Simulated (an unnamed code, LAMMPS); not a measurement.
# Structural relaxation of aqueous Cs+ and Br-, 9.9 mol of salt per kg of water, from a frame at 300 K (225 atoms)

How does aqueous Cs+ and Br-, 9.9 mol of salt per kg of water, from a frame at 300 K (225 atoms) relax, and what do bonds, charges and levels look like afterwards?

Program: the unnamed code. Level of theory: Kohn-Sham DFT, PBE+D4, PAW (set soft_2), plane waves. Results are calculated unless marked as measured.

**1. Set-up**

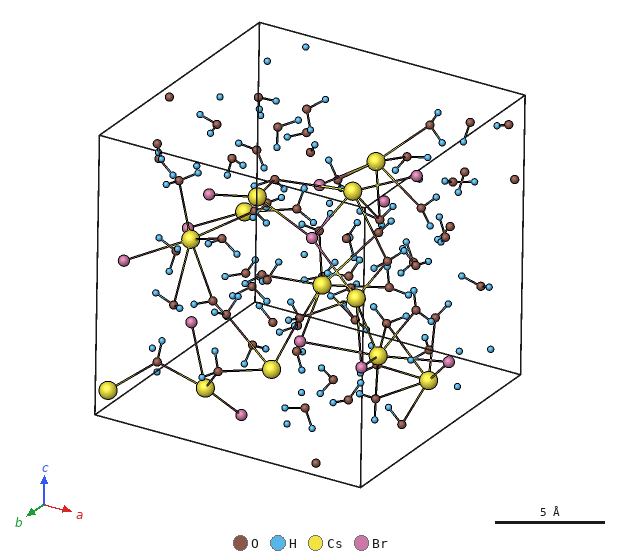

The cell as given, from a free direction (oxygen brown, hydrogen blue, caesium yellow, bromine pink). Bonds to atoms that aren't drawn are left out. Some periodic images of atoms are drawn too.

The cell holds 225 atoms: 67 O, 134 H, 12 Cs and 12 Br. Cell: a = 14.303 Å, b = 14.303 Å, c = 14.303 Å, α = 90.0°, β = 90.0°, γ = 90.0°. 67 H2O, 12 Cs+, 12 Br- placed at random, at 2.13 g/cm³; overlaps pushed apart, then 10 ps at 420 K with Joung-Cheatham ions (J. Phys. Chem. B 112, 9020 (2008)); SPC/E water (Berendsen, Grigera and Straatsma, J. Phys. Chem. 91, 6269 (1987)). Snapshot after 20 ps at 300 K and fixed volume.

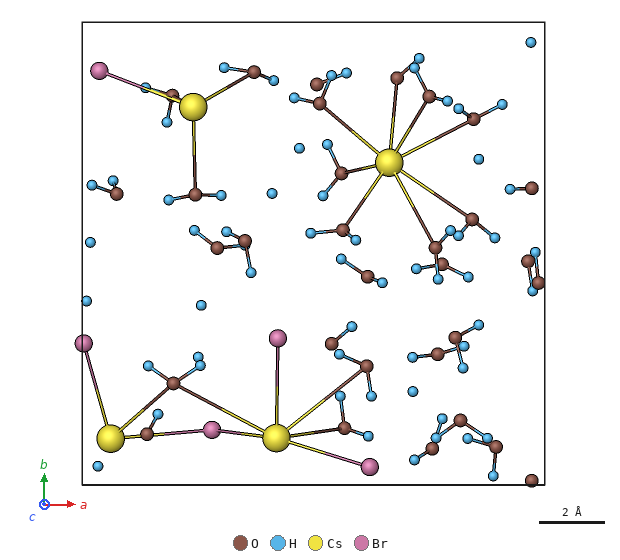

A slice 6 Å thick through the middle of the cell. Bonds to atoms that aren't drawn are left out.

What the set-up can't give: The network of contacts between molecules at the start is that of the classical potential that made the cell. The concentration wasn't checked against solubility and may exceed it. Sampling is at Γ alone, for a cell whose shortest periodic width is 14 Å. Spin–orbit coupling is left out, which matters for the levels of the heavy elements.

**2. Making the structure**

A classical potential makes the cell.

This step: classical MD, Joung-Cheatham ions (J. Phys. Chem. B 112, 9020 (2008)); SPC/E water (Berendsen, Grigera and Straatsma, J. Phys. Chem. 91, 6269 (1987)) (LAMMPS 22 Jul 2025 - Update 4).

File in.lmp:

```
# aqueous Cs+ and Br-, 9.9 mol of salt per kg of water
units real
atom_style full
boundary p p p
bond_style harmonic
angle_style harmonic
dihedral_style opls
improper_style harmonic
special_bonds lj 0 0 0.5 coul 0 0 0.75
read_data data.lmp
neigh_modify delay 0 every 1 check yes one 4000
comm_modify cutoff 12.0
timestep 0.5
thermo_style custom step time temp pe press density
thermo_modify norm yes
# push overlapping molecules apart
pair_style soft 2.6
pair_coeff * * 0.0
variable a equal ramp(1,60)
fix ad all adapt 1 pair soft a * * v_a
velocity all create 420 547170 mom yes dist gaussian
fix lim all nve/limit 0.03
fix lan all langevin 420 420 50 547171 zero yes
thermo 1000
run 3000 post no
unfix ad
pair_style lj/cut/coul/long 9.0
pair_modify mix arithmetic tail yes
pair_coeff 1 1 0.1553 3.1660   # O
pair_coeff 2 2 0.0000 1.0000   # H
pair_coeff 3 3 0.0899 3.6010   # Cs
pair_coeff 4 4 0.0270 4.9017   # Br
kspace_style pppm 1.0e-4
thermo 100
# [... 17 lines left out ...]
compute msd all msd com yes
thermo 5000
fix md all nvt temp 300 300 100
run 20000 post no
print "== T300: mean square displacement over the hold $(c_msd[4]:%.2f) A^2"
unfix md
uncompute msd
write_dump all custom T300.dump id type xs ys zs modify sort id
```

On the command line:

```console
lmp -in in.lmp -log none -nocite
```

Numbers of over 12 decimals in the logs are rounded to 6 here.

Output:

```text
LAMMPS (22 Jul 2025 - Update 4)
Reading data file ...
  orthogonal box = (0 0 0) to (14.30348 14.30348 14.30348)
  225 atoms
  orthogonal box = (0 0 0) to (14.30348 14.30348 14.30348)
  134 bonds
  67 angles
   Step          Time           Temp          PotEng         Press         Density
         0   0              420            0.068971856    5696.9546      2.1340019
      1000   500            459.06549      0.65928717     16083.537      2.1340019
      2000   1000           430.09405      0.61290647     23277.133      2.1340019
      3000   1500           425.38498      0.58478511     19697.14       2.1340019
PPPM initialization ...
  G vector (1/distance) = 0.30162283
  grid = 9 9 9
  estimated relative force accuracy = 7.0469219e-05
   Step          Time           Temp          PotEng         Press         Density
      3000   1500           425.38498      2.0763854      135387.15      2.1340019
      3100   1550           425.38498     -11.667126      1370.5778      2.1340019
      3200   1600           425.38498     -11.934388      2832.2626      2.1340019
      3236   1618           425.38498     -11.965144      3088.1694      2.1340019
Minimization stats:
  Stopping criterion = energy tolerance
  Energy initial, next-to-last, final =
      2.07638540866756  -11.9650415368031  -11.9651437788205
  Force two-norm initial, final = 2358.0973 5.6916673
  Iterations, force evaluations = 236 452
   Step          Time           Temp          PotEng         Press         Density
         0   0              420           -11.965144      3032.0034      2.1340019
      1000   500            397.22455     -10.568041     -992.40349      2.1340019
      2000   1000           406.50769     -10.652698     -908.71402      2.1340019
   Step          Time           Temp          PotEng         Press         Density
      2000   1000           579.98549     -11.161164      7359.1381      2.1340019
[... 5 lines left out ...]
   Step          Time           Temp          PotEng         Press         Density
[... 4 lines left out ...]
   Step          Time           Temp          PotEng         Press         Density
[... 2 lines left out ...]
     25000   24000          335.98965     -11.418106     -343.6935       2.1340019
     30000   29000          284.25882     -11.503099      1062.9392      2.1340019
     35000   34000          299.8168      -11.404847      3513.1052      2.1340019
     37000   36000          284.93392     -11.440884      1582.4934      2.1340019
== T300: mean square displacement over the hold 14.09 A^2
```

The input also reads data.lmp (atoms, bonds and types; not printed here).

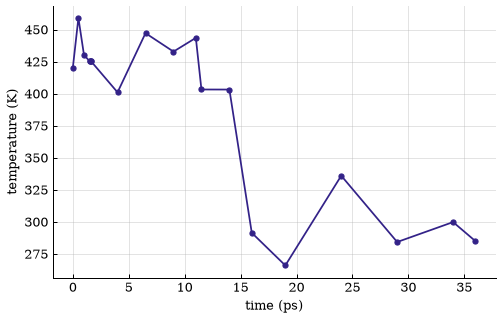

Temperature, plotted against time.

**3. Single point at the start**

The forces at the start show how far the geometry lies from a minimum of this functional.

File input.yaml:

```yaml
crystal:
  lattice:
    - [14.30348, 0.0, 0.0]
    - [0.0, 14.30348, 0.0]
    - [0.0, 0.0, 14.30348]
  atoms:
    - { symbol: O, position: [0.93919, 0.99778, 0.87785] }
    - { symbol: H, position: [0.93482, 0.06406, 0.89965] }
    - { symbol: H, position: [0.95913, 0.99655, 0.81085] }
    - { symbol: O, position: [0.61718, 0.45014, 0.43445] }
    - { symbol: H, position: [0.64881, 0.43718, 0.49543] }
    - { symbol: H, position: [0.55986, 0.48858, 0.44563] }
    - { symbol: O, position: [0.7685, 0.2826, 0.44469] }
    - { symbol: H, position: [0.71422, 0.27599, 0.48825] }
    - { symbol: H, position: [0.82559, 0.30007, 0.48107] }
    - { symbol: O, position: [0.81771, 0.13962, 0.69834] }
    - { symbol: H, position: [0.8761, 0.10117, 0.6987] }
    - { symbol: H, position: [0.765, 0.10168, 0.67246] }
    - { symbol: O, position: [0.80057, 0.40354, 0.89097] }
    - { symbol: H, position: [0.86768, 0.38529, 0.89817] }
    - { symbol: H, position: [0.79668, 0.46948, 0.86808] }
    - { symbol: O, position: [0.70689, 0.6891, 0.18427] }
    - { symbol: H, position: [0.69691, 0.75294, 0.15759] }
    - { symbol: H, position: [0.64499, 0.65969, 0.19811] }
    - { symbol: O, position: [0.9717, 0.0093, 0.69473] }
    - { symbol: H, position: [0.97001, 0.9567, 0.6487] }
    - { symbol: H, position: [0.03407, 0.04075, 0.69189] }
    - { symbol: O, position: [0.7225, 0.19929, 0.23907] }
    - { symbol: H, position: [0.78878, 0.21393, 0.22234] }
    - { symbol: H, position: [0.71482, 0.20211, 0.30851] }
    - { symbol: O, position: [0.89619, 0.16904, 0.94397] }
    - { symbol: H, position: [0.90208, 0.21983, 0.89628] }
    - { symbol: H, position: [0.88106, 0.19713, 0.00617] }
    - { symbol: O, position: [0.21333, 0.58501, 0.04303] }
    - { symbol: H, position: [0.15365, 0.58587, 0.00663] }
    - { symbol: H, position: [0.1989, 0.58308, 0.11141] }
    - { symbol: O, position: [0.07464, 0.62918, 0.45556] }
    - { symbol: H, position: [0.06687, 0.65777, 0.39223] }
    [... 187 atom lines left out ...]
    - { symbol: Br, position: [0.28065, 0.11926, 0.35016] }
    - { symbol: Br, position: [0.54851, 0.24512, 0.00737] }
    - { symbol: Br, position: [0.62168, 0.03878, 0.62813] }
    - { symbol: Br, position: [0.42298, 0.31708, 0.65622] }
    - { symbol: Br, position: [0.49606, 0.91055, 0.09236] }
    - { symbol: Br, position: [0.91148, 0.30532, 0.14564] }
kpoints:
  mp_grid: { grid: [1, 1, 1] }
hamiltonian:
  xc: pbe
  dispersion: d4
scf:
  occupations: { method: fixed }
output:
  forces: true
  stress: true
  populations: intrinsic
  dos:
    method: { smearing: { sigma: 0.1 } }
    de: 0.1
    projected: { site_lists: { Br: [Br], Cs: [Cs], H: [H], O: [O] } }
  eigenvalues: true
```

On the command line:

```console
dft run input.yaml --threads 4 --pin off --max-ram 8192MiB --backend cpu --events-out ev --progress --plain --runs-dir out
```

Output:

```text
Engine: dft, x86_64-unknown-linux-gnu
Pseudopotentials: kind: paw
Pseudopotential: O, paw, valence charge 6, recommended cutoff 420 eV (normal), O.paw
Pseudopotential: H, paw, valence charge 1, recommended cutoff 420 eV (normal), H.paw
Pseudopotential: Cs, paw, valence charge 9, recommended cutoff 420 eV (normal), Cs.paw
Pseudopotential: Br, paw, valence charge 7, recommended cutoff 420 eV (normal), Br.paw
[... 5 lines on functional and potentials left out ...]
Crystal: 225 atoms, lattice volume = 2926.342 Å³
Basis set: ecut = 420 eV, 57363 PW (Γ), exchange–correlation on 192×192×192 points (8 copies of the dense FFT grid, shifted against one another)
Bands: 589, of which v1, the nominal top of the filled ones, is band 364 counted from 1 (363 counted from 0)
Symmetry: 1 space group operations
Space group: P1 (ITA 1), of the structure as read, at distance tolerance 1.4e-4 Å
k-points: 1
[... 9 lines on functional and potentials left out ...]
Initial density: superposition of atomic densities (neutral atoms: chi_scale 0, normalization atom), corrected by the library's trained network
Initial wavefunctions: pseudopotential atomic-orbital guess
Functional: x = pbe(κ = 0.804, μ = 0.219515), c = pbe(β = 0.066725)
SCF iter   1: F=—  HF=-141668.932432 eV  |F-HF|=—  |Δ(HF+E_count)|=         —  Δρ=2.52e-3  dr2=2.74e-1  ethr=1.77e-3  ⟨swp⟩=6.0  Hψ=2142  notcnv=0  defer=223
preconditioner: auto → Resta (q_TF=auto, 2.164 Å⁻¹)  ε∞=2.3  [insulator: Δε(μ)=3.708 eV  Ē_g=16.253 eV  n_scr=484 (ndim 8)  ℏωp=18.5 eV  f_vac=0.191  ε∞_Penn≈2.3]
SCF iter   2: F=—  HF=-141668.818742 eV  |F-HF|=—  |Δ(HF+E_count)|=   1.14e-1  Δρ=1.25e-3  dr2=5.43e-2  ethr=3.77e-5  ⟨swp⟩=2.0  Hψ=1044  notcnv=0  defer=223
SCF iter   3: F=—  HF=-141668.785633 eV  |F-HF|=—  |Δ(HF+E_count)|=   3.31e-2  Δρ=5.54e-4  dr2=1.34e-2  ethr=7.46e-6  ⟨swp⟩=3.0  Hψ=736  notcnv=0  defer=223
SCF iter   4: F=—  HF=-141668.782471 eV  |F-HF|=—  |Δ(HF+E_count)|=   3.16e-3  Δρ=1.80e-4  dr2=1.16e-3  ethr=1.85e-6  ⟨swp⟩=2.0  Hψ=735  notcnv=0  defer=223
SCF iter   5: F=—  HF=-141668.782690 eV  |F-HF|=—  |Δ(HF+E_count)|=   2.19e-4  Δρ=7.23e-5  dr2=1.34e-4  ethr=1.59e-7  ⟨swp⟩=2.0  Hψ=735  notcnv=0  defer=223
SCF iter   6: F=—  HF=-141668.782676 eV  |F-HF|=—  |Δ(HF+E_count)|=   1.47e-5  Δρ=3.36e-5  dr2=2.48e-5  ethr=1.84e-8  ⟨swp⟩=2.0  Hψ=732  notcnv=0  defer=218
SCF iter   7: F=—  HF=-141668.785919 eV  |F-HF|=—  |Δ(HF+E_count)|=   3.24e-3  Δρ=7.53e-6  dr2=1.51e-6  ethr=3.41e-9  ⟨swp⟩=2.0  Hψ=950  notcnv=0  defer=218
SCF iter   8: F=—  HF=-141668.785920 eV  |F-HF|=—  |Δ(HF+E_count)|=   1.47e-6  Δρ=3.96e-6  dr2=3.69e-7  ethr=2.08e-10  ⟨swp⟩=2.0  Hψ=734  notcnv=0  defer=218
SCF iter   9: F=-141668.785920 eV  HF=-141668.785920 eV  |F-HF|=5.41e-9  |Δ(HF+E_count)|=   7.48e-9  Δρ=1.07e-6  dr2=3.01e-8  ethr=1.37e-11  ⟨swp⟩=19.0  Hψ=4683  notcnv=0
WARN: dispersion: an atom stands within reach of a switch of its C6 between two reference coordination numbers of its element: through that C6 alone, e_disp changes by 0.025 eV or more while the distances to its neighbours run over a stretch of 0.05 Å that contains this geometry (sites counted from 0 in the run's list of atoms or, [...]
SCF 1 converged in 9 iterations: F = -141668.785920 eV  dr2 = 3.01e-8
  greatest PAW one-centre occupation: 0.926 electrons in one spin orbital (limit 2), on the Cs atom at site 203 (counted from 0), in its partial waves of l = 0
SCF converged after 9 iterations
Free energy (F): -141668.785920 eV
Harris-Foulkes:  -141668.785920 eV  (|F-HF|=5.41e-9)
Internal energy: -141668.785920 eV  (E = F + TS)
E sigma→0 (E₀):  -141668.785920 eV
Fermi energy:    -0.159914 eV
--- Per-component energies (eV) ---
  E_band       = -5602.048384
  E_kinetic    = 16877.667580
  E_local      = -49669.948828  (includes V_loc(G=0)·N_el)
  E_nonlocal   = 4654.608674
  E_hartree    = 18004.415386
  E_xc         = -11372.604115
  E_vxc        = -10565.222727  (∫ρ·V_xc dr)
  E_paw        = -98456.395515  (= ΣΔE_a)
  E_vpaw       = -2907.984317  (= ΣTr[D̂ρ^β])
  E_aug_tail   = 0.011473  (compensation charges beyond the density's cutoff)
  E_ewald      = -21696.177888
  E_disp       = -10.362686  (pairwise vdW)
  E_smearing   = -0.000000  (= −TS)
  E_closure    = -0.000000  (closes the sum)
  Σ components = -141668.785920   (vs F -141668.785920, Δ=0.00e0)
--- Forces (eV/Å), atoms counted from 1 ---
  atom   1  O      0.16342193    -0.12786346     0.09437361
  atom   2  H     -0.25235688    -0.24421855    -0.26576588
  atom   3  H      0.03997196     0.44840582     0.21693462
  atom   4  O     -0.24126378     0.08052953     0.59306643
  atom   5  H     -1.02811417     0.45938896    -0.85344831
  atom   6  H      1.27624250    -0.72109020     0.21328535
  atom   7  O      0.38508047    -0.19528453     0.47200789
  atom   8  H      0.54569011     0.38698540     0.00236080
  atom   9  H     -0.95867352    -0.33791479    -0.38637524
  atom  10  O      0.09535551    -0.83780403     0.20994574
  atom  11  H     -0.58567713    -0.10524485    -0.29109378
  atom  12  H      0.71841027     0.25392498     0.02574938
  atom  13  O      0.02618794     0.48517279     0.16104190
  atom  14  H     -0.75803735     0.43135265    -0.36063487
[...]
atom 224  Br     0.22746303    -0.36552730     0.11671792
  atom 225  Br     0.09217016    -0.41386363    -0.15114854
  max |Σ_I F_I| component: 6.35e-5 eV/Å
--- Stress (GPa, compression-positive) ---
       -0.755339      -0.040584      -0.436701
       -0.040584      -0.085018      -0.240361
       -0.436701      -0.240361      -0.641010
  P = ⅓ Tr σ = -0.4938 GPa (-4.938 kbar)
--- Band table (eV) ---
  k-point 0: bands = ["-20.5595", "-20.1793", "-20.1669", "-20.0718", [... 573 levels ...], "10.9029", "10.9249", "10.9414", "10.9683", "10.9950", "11.0044", "11.0212", "11.0315", "11.0410", "11.0746", "11.0881", "11.1052"]
--- intrinsic populations: 225 sites ---
  site symbol       q [e]
     0      O      6.8061
     1      H      0.6255
     2      H      0.6324
[...]
224     Br      7.5750
  spilling = 0.000000 (of n_electrons = 728.000000)
```

Wall time 42 s (4 threads of Intel Xeon Platinum 8488C (Sapphire Rapids), shared host); peak memory 4.5 GiB.

The program notes that the dispersion model switches parameters near this geometry.

Numbers from this run:

| Quantity | Value |
| --- | --- |
| free energy | -141668.7859 eV |
| free energy per atom | -629.6390 eV/atom |
| SCF cycles | 9 |
| pressure | -0.4938 GPa |
| r.m.s. force component | 0.5036 eV/Å |
| longest force | 1.548 eV/Å |
| Fermi energy | -0.1599 eV |
| gap (highest filled to lowest empty level) | 3.744 eV |

The r.m.s. force component of 0.50 eV/Å and the pressure of -0.49 GPa set the starting point.

Neighbours are counted within 1.21 Å (H-O), 3.73 Å (O-Cs), 4.26 Å (Br-Cs).

Length of the force by element and coordination:

```
element  coordination  atoms  mean length of the force (eV/Å)  spread   least   most
     Br           all     12                            0.484   0.207   0.179  0.977
     Br             0      1                            0.481       0   0.481  0.481
     Br             1      1                            0.583       0   0.583  0.583
     Br             2      6                            0.538   0.244   0.179  0.977
     Br             3      3                            0.311  0.0958   0.235  0.446
     Br             5      1                            0.584       0   0.584  0.584
     Cs           all     12                            0.471   0.200   0.119  0.759
     Cs             5      1                            0.119       0   0.119  0.119
     Cs             6      2                            0.575   0.184   0.391  0.759
     Cs             7      4                            0.373  0.0926   0.263  0.482
     Cs             8      2                            0.671  0.0204   0.651  0.692
     Cs             9      3                            0.516   0.187   0.286  0.744
      H           all    134                            0.911   0.311  0.0917   1.55
      O           all     67                            0.707   0.322   0.144   1.47
      O             2     21                            0.624   0.284   0.145   1.28
      O             3     31                            0.737   0.329   0.144   1.43
      O             4     15                            0.762   0.332   0.354   1.47
```

(Continued in part 2 of 3.)

[Logs are printed without paths, hosts, clocks, repeated set-up lines and the standing remarks that a program may print on its own settings, such as how far it seeks lower states.]

[Hosts, paths, dates, database ids (printed as entryN), source tags and the programs' standing remarks are cut or masked in the printed files.]
